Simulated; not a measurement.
# Cd (Cadmium): response to strain, displacements and fields, part 3 of 4

Aim: for Cd (Cadmium), relax the cell, tighten the relaxation for response calculations, get the zone-centre modes and compute the elastic constants.

DFT LDA, scalar-relativistic, plane waves, PAW. Earlier steps stand in the parts before.

## Step 5: Phonons at the zone centre

The input, input.yaml:

```yaml
crystal:
  lattice:
    - [2.9116936059, 0.0, 0.0]
    - [-1.4558468029, 2.5216006307, 0.0]
    - [0.0, 0.0, 5.4592236338]
  atoms:
    - { symbol: Cd, position: [0.3333333333, 0.6666666667, 0.25] }
    - { symbol: Cd, position: [0.6666666667, 0.3333333333, 0.75] }
basis:
  ecutwfc: 420
kpoints:
  mp_grid: { grid: [18, 18, 8] }
hamiltonian:
  xc: lda
scf:
  occupations: { method: fermi_dirac, width: 0.15 }
output:
  eigenvalues: true
phonons:
  method: dfpt
  eigenvectors: true
```

The run is started by

```
> dft run input.yaml --threads 1 --pin off --max-ram 2560MiB --backend cpu --events-out ev --progress --plain --runs-dir out
```

What it wrote:

```text
Warning: RAYON_NUM_THREADS=1 ignored (pool sized by the plan → 1); use --threads N
zone centre: on kpoints.mp_grid the ground state, and the responses unless they are solved on pairs of k-points, stand on 455 of the mesh's 2592 k-points, reduced under 4 symmetry operations, with k and −k counted as one. Each operation leaves every solved displacement unchanged or reverses it
Engine: dft, aarch64-unknown-linux-gnu
Pseudopotentials: kind: paw
Pseudopotential: Cd, paw, valence charge 20, recommended cutoff 420 eV (normal), Cd.paw
Functional definition: SPW92
  exchange = slater_x
  correlation = pw_c
Crystal: 2 atoms, lattice volume = 40.082 Å³
Basis set: ecut = 420 eV, 787 PW (Γ), exchange–correlation on 40×40×80 points (8 copies of the dense FFT grid, shifted against one another)
Bands: 24, of which v1, the nominal top of the filled ones, is band 20 counted from 1 (19 counted from 0)
Symmetry: 24 space group operations
k-points: 455 of 2592 (irreducible under 4 space group operations, time reversal used)
Non-local potential: Cd, projectors of the file, l = 0: 3, l = 1: 2, l = 2: 2, l = 3: 1
PAW form: soft (Blöchl's): semilocal exchange-correlation on the pseudo side does not see the compensation charge
PAW frozen core: Cd, regenerated for the run's functional, and the local potential with it (the file was generated under x = pbe(κ = 0.804, μ = 0.2195149727645171), c = pbe(β = 0.06672455060314922))
PAW one-centre angular grid: Cd, 590 points (default); XC on 64 Gauss nodes
Initial density: superposition of atomic densities (neutral atoms: chi_scale 0, normalization atom), corrected by the library's trained network
Initial wavefunctions: pseudopotential atomic-orbital guess
Functional: x = slater, c = lda
SCF iter   1: F=—  HF=-16235.800280 eV  |F-HF|=—  |Δ(HF+E_count)|=         —  Δρ=1.02e-2  dr2=2.95e-2  ethr=1.77e-3  ⟨swp⟩=5.0  Hψ=40887  notcnv=0
preconditioner: auto → Kerker (q_TF=auto, 2.727 Å⁻¹)  [metal: Δε(μ)=0.026 eV  Ē_g=13.548 eV  σ=0.150 eV  W_gap=0.04  n_scr=10 (ndim 8)  ℏωp=28.7 eV  f_vac=0.000  D(μ)=0.46/eV (n_scr^D=2)]
SCF iter   2: F=—  HF=-16235.791355 eV  |F-HF|=—  |Δ(HF+E_count)|=   8.92e-3  Δρ=3.30e-3  dr2=2.75e-3  ethr=7.37e-5  ⟨swp⟩=2.8  Hψ=23338  notcnv=0
SCF iter   3: F=—  HF=-16235.790548 eV  |F-HF|=—  |Δ(HF+E_count)|=   8.07e-4  Δρ=1.06e-3  dr2=1.77e-4  ethr=6.87e-6  ⟨swp⟩=2.0  Hψ=15340  notcnv=0
SCF iter   4: F=—  HF=-16235.790528 eV  |F-HF|=—  |Δ(HF+E_count)|=   1.96e-5  Δρ=1.18e-4  dr2=6.21e-6  ethr=4.43e-7  ⟨swp⟩=2.3  Hψ=17362  notcnv=0
SCF iter   5: F=—  HF=-16235.790531 eV  |F-HF|=—  |Δ(HF+E_count)|=   2.85e-6  Δρ=2.91e-5  dr2=3.75e-7  ethr=1.55e-8  ⟨swp⟩=2.4  Hψ=16184  notcnv=0
SCF iter   6: F=—  HF=-16235.790545 eV  |F-HF|=—  |Δ(HF+E_count)|=   1.38e-5  Δρ=4.41e-6  dr2=5.40e-9  ethr=9.38e-10  ⟨swp⟩=2.9  Hψ=18055  notcnv=0
SCF iter   7: F=—  HF=-16235.790545 eV  |F-HF|=—  |Δ(HF+E_count)|=  7.13e-10  Δρ=1.10e-6  dr2=3.23e-10  ethr=1.35e-11  ⟨swp⟩=2.0  Hψ=16422  notcnv=0
SCF iter   8: F=—  HF=-16235.790545 eV  |F-HF|=—  |Δ(HF+E_count)|=  3.64e-11  Δρ=1.81e-7  dr2=1.36e-11  ethr=1.00e-12  ⟨swp⟩=2.2  Hψ=19219  notcnv=0
SCF iter   9: F=-16235.790545 eV  HF=-16235.790545 eV  |F-HF|=1.82e-12  |Δ(HF+E_count)|=  7.28e-12  Δρ=2.30e-8  dr2=1.51e-13  ethr=1.00e-12  ⟨swp⟩=4.6  Hψ=37139  notcnv=0
SCF 1 converged in 9 iterations: F = -16235.790545 eV  dr2 = 1.51e-13
DFPT response loops at Γ: preconditioner auto → Kerker (q_TF=auto, 2.727 Å⁻¹) (partly filled bands, converged f_vac=0.000); β = 1.00, the filter's whole step (`scf.mixing.beta` (0.50) is not read by the response loops under this deck's `scf.mixing.preconditioner`; to damp them name `kerker` or `kerker_dos`, under which they read `scf.mixing.beta`, and type it under 1.00, their step now; both keys bind the ground state too); Broyden in place of MSR1
SCF converged after 9 iterations
Free energy (F): -16235.790545 eV
Harris-Foulkes:  -16235.790545 eV  (|F-HF|=1.82e-12)
Internal energy: -16235.755273 eV  (E = F + TS)
E sigma→0 (E₀):  -16235.772909 eV
Entropy (-TS):   -0.035272 eV (-17.636 meV/atom)
Fermi energy:    15.825487 eV
--- Per-component energies (eV) ---
  E_band       = -748.759901
  E_kinetic    = 1011.700271
  E_local      = -5638.795572  (includes V_loc(G=0)·N_el)
  E_nonlocal   = 78.576072
  E_hartree    = 2661.542384
  E_xc         = -353.018727
  E_vxc        = -445.364744  (∫ρ·V_xc dr)
  E_paw        = -7891.737707  (= ΣΔE_a)
  E_vpaw       = -1077.960731  (= ΣTr[D̂ρ^β])
  E_aug_tail   = 0.000020  (compensation charges beyond the density's cutoff)
  E_ewald      = -6105.555152
  E_core_change = 1.533138  (= ΣΔE_core)
  E_smearing   = -0.035272  (= −TS)
  E_closure    = 0.000000  (closes the sum)
  Σ components = -16235.790545   (vs F -16235.790545, Δ=0.00e0)
--- Band table (eV; the first three rows and the last of 455) ---
  k-point 0: bands = ["-87.2200", "-87.2182", "-48.3599", "-48.3312", "-48.3136", "-48.3136", "-48.3105", "-48.3105", "5.5845", "5.8761", "6.3675", "6.3675", "6.3743", "6.4309", "6.4309", "6.9791", "6.9791", "7.2882", "7.2882", "12.3963", "12.7988", "26.5728", "29.7315", "30.9876"]
  k-point 1: bands = ["-87.2199", "-87.2182", "-48.3588", "-48.3323", "-48.3135", "-48.3135", "-48.3106", "-48.3106", "5.5964", "5.8699", "6.3663", "6.3663", "6.4257", "6.4257", "6.4694", "6.9946", "6.9946", "7.2793", "7.2793", "11.1615", "14.1929", "25.6626", "29.7431", "30.8676"]
  k-point 2: bands = ["-87.2197", "-87.2184", "-48.3557", "-48.3354", "-48.3132", "-48.3132", "-48.3110", "-48.3110", "5.6300", "5.8442", "6.3650", "6.3650", "6.4119", "6.4119", "6.7627", "7.0366", "7.0366", "7.2531", "7.2531", "9.9149", "15.9149", "23.8245", "29.7603", "30.5804"]
  k-point 454: bands = ["-87.2131", "-87.2131", "-48.3712", "-48.3712", "-48.3442", "-48.3442", "-48.3356", "-48.3356", "6.0170", "6.0170", "6.1880", "6.1880", "6.6431", "6.6431", "6.8428", "6.8428", "7.3911", "7.3911", "13.2719", "13.2719", "19.2882", "19.2882", "20.7557", "20.7557"]
--- Phonons (Γ-DFPT): 2 representative perturbations + reference, on 455 of 2592 k-points (Σ response iterations 8) ---
  k mesh reduced under 4 symmetry operations, with k and −k counted as one. Each operation leaves every solved displacement unchanged or reverses it
  ASR residual: 1.135e-4 → 0.000e0 eV/Å²; symmetrization residual: 3.984e-10 eV/Å²
  ASR residual per site (eV/Å²): 1.13e-4 1.13e-4
  Γ frequencies (cm⁻¹): 0.00 0.00 0.00 39.77 39.77 103.18
  non-analytic LO–TO correction: not included (Born effective charges unavailable; polar crystals: no LO–TO splitting at Γ)
```

It took 1.9 min on 1 thread of Arm Neoverse V1, shared host; peak memory 1.2 GiB.

The optical modes at Γ, the three translations left out (i: imaginary):

```tsv
cm⁻¹	meV	modes
40	4.9	2
103	12.8	1
```

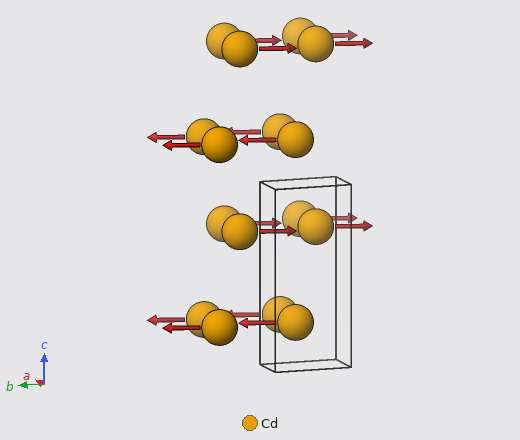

Displacements in the lowest optical mode (40 cm⁻¹), as red arrows in proportion to each atom's move. It is one member of a degenerate level, so its direction within the level is arbitrary.

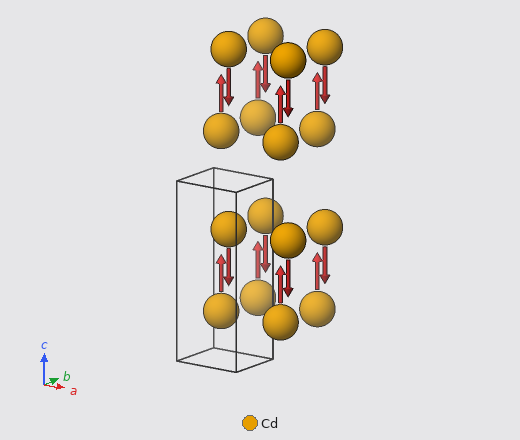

Displacements in the highest mode (103 cm⁻¹), as red arrows in proportion to each atom's move.

(Continued in part 4 of 4.)
